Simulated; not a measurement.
CH6BNS: single-point calculation

- system: CH6BNS, SMILES BNCS
- method: RKS r2SCAN-D4/def2-TZVPP

The geometry comes from this level: PBE0-D4/def2-TZVP. Figures and captions count atoms from 1; the log counts them from 0 in places.

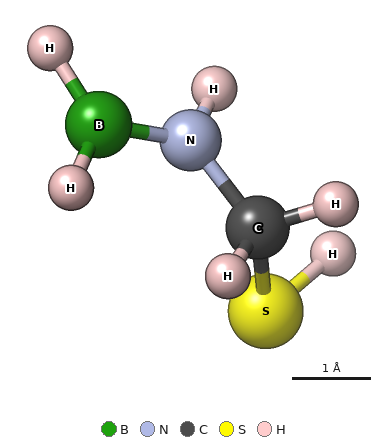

*The structure (ball-and-stick view, seen at a tilt).*

Input file:
```yaml
crystal:
  periodic: [false, false, false]
  atoms:
    - {symbol: B, position_ang: [-1.433323, 0.936857, 0.093316]}
    - {symbol: N, position_ang: [-0.123129, 0.528296, 0.292959]}
    - {symbol: C, position_ang: [0.389368, -0.796699, 0.095906]}
    - {symbol: S, position_ang: [1.559535, -0.976988, -1.286993]}
    - {symbol: H, position_ang: [-2.239567, 0.125481, -0.261166]}
    - {symbol: H, position_ang: [-1.716564, 2.081629, 0.289229]}
    - {symbol: H, position_ang: [0.575971, 1.201151, 0.569388]}
    - {symbol: H, position_ang: [-0.443989, -1.455976, -0.145832]}
    - {symbol: H, position_ang: [0.872863, -1.179223, 0.996610]}
    - {symbol: H, position_ang: [2.641837, -0.515729, -0.640518]}
basis:
  gaussian: {orbitals: def2-TZVPP}
hamiltonian: {xc: r2scan, dispersion: d4}
output: {forces: true, orbitals: {seedname: orbitals}}
```

Run on 2 threads of Intel Xeon @ 2.90GHz, 11 GiB of memory available, shared host.

Launch command:
```bash
dft run in.yaml --threads 2 --pin off --events-out ev --progress --plain --max-ram 4352MiB
```

What the program printed:
```
Functional definition: r2SCAN
  name "r2SCAN"
  cite "Furness, Kaplan, Ning, Perdew & Sun, J. Phys. Chem. Lett. 11, 8208 (2020) doi:10.1021/acs.jpclett.0c02405"
  cite "Furness, Kaplan, Ning, Perdew & Sun, J. Phys. Chem. Lett. 11, 9248 (2020) doi:10.1021/acs.jpclett.0c03077"
  parent r2scan
  parameter k0 = 0.174
  parameter k1 = 0.065
  parameter a1 = 4.9479
  exchange = r2scan_x(k0 = k0, k1 = k1, a1 = a1)
  correlation = r2scan_c
1142 factors; their error is unknown
mean field evaluation 1: about -14127.3812 eV, gradient 6.3e1 eV
mean field evaluation 2: about -14106.9978 eV, gradient 1.1e2 eV
mean field evaluation 4: about -14135.8788 eV, gradient 5.6e0 eV
mean field evaluation 8: about -14135.9595 eV, gradient 2.1e-1 eV
mean field evaluation 16: about -14135.9396 eV, gradient 3.3e-4 eV
mean field -14135.93963319 eV, -519.4861998357 hartree, gradient 3.8e-5 eV, S^2 0.000000; 0 other end points of the search recorded, 0 dependent functions left out
the calculation of the forces begins
reference -14135.93964615 eV, -519.4862003121 hartree; 20, 20 occupied and 199, 199 virtual orbitals, 1142 factors
Total energy: -14135.98384424 eV, -519.4878245618 hartree
Atom 0 at    -1.433323     0.936857     0.093316 Å, force    -0.186856     0.072073    -0.023943 eV/Å
Atom 1 at    -0.123129     0.528296     0.292959 Å, force    -0.032031     0.146073     0.041493 eV/Å
Atom 2 at     0.389368    -0.796699     0.095906 Å, force    -0.042142    -0.217378     0.136500 eV/Å
Atom 3 at     1.559535    -0.976988    -1.286993 Å, force     0.136430    -0.035754    -0.181150 eV/Å
Atom 4 at    -2.239567     0.125481    -0.261166 Å, force     0.037798     0.023229     0.011501 eV/Å
Atom 5 at    -1.716564     2.081629     0.289229 Å, force     0.019244    -0.041143    -0.004430 eV/Å
Atom 6 at     0.575971     1.201151     0.569388 Å, force     0.046645     0.018609     0.010720 eV/Å
Atom 7 at    -0.443989    -1.455976    -0.145832 Å, force     0.009381     0.017987     0.002119 eV/Å
Atom 8 at     0.872863    -1.179223     0.996610 Å, force     0.002520     0.008399    -0.002973 eV/Å
Atom 9 at     2.641837    -0.515729    -0.640518 Å, force     0.009011     0.007905     0.010163 eV/Å
Dipole moment:     0.301469    -0.009378     0.335763 e Å
```

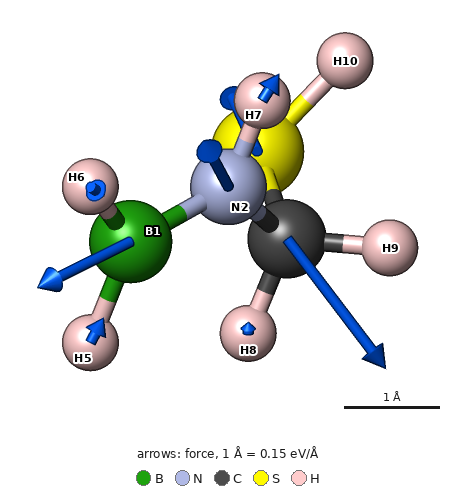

*Forces on the atoms as blue arrows (ball-and-stick view, seen at a tilt; atoms are numbered from 1 in the order of the input); the smallest are left out.*

The largest act on C3 (0.26 eV/Å); S4 (0.23 eV/Å); B1 (0.20 eV/Å); N2 (0.16 eV/Å). The geometry is not a stationary point of this energy.

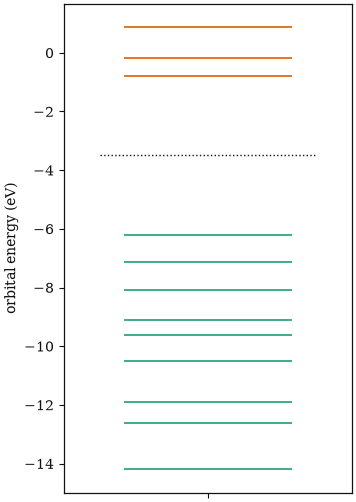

*Orbital energies near the frontier; the dotted line parts filled from empty levels, and levels within 0.02 eV of each other stand side by side.*

Highest filled −6.20 eV, lowest empty −0.79 eV, 5.41 eV apart.

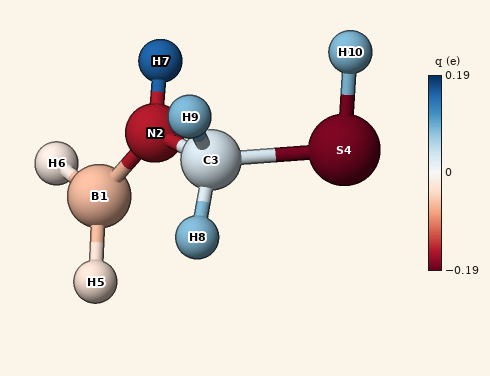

*Mulliken charges, as the colour of each atom (ball-and-stick view, seen at a tilt; atoms are numbered from 1 in the order of the input).*

By element: B −0.06, N −0.15, C +0.03, S −0.18 and H −0.03 to +0.15 e.

Summary:

| quantity | value |
| --- | --- |
| outcome | converged |
| total energy | −14135.9838 eV |
| mean-field energy | −14135.9396 eV |
| dispersion energy | −0.0442 eV |
| SCF solution under orbital rotations | stable |
| HOMO | −6.20 eV |
| LUMO | −0.79 eV |
| largest force (length of the vector) | 0.260 eV/Å |
| dipole moment | 2.17 D |
| wall time | 5.5 s (CPU time 10 s) |
| peak memory | 0.29 GiB |
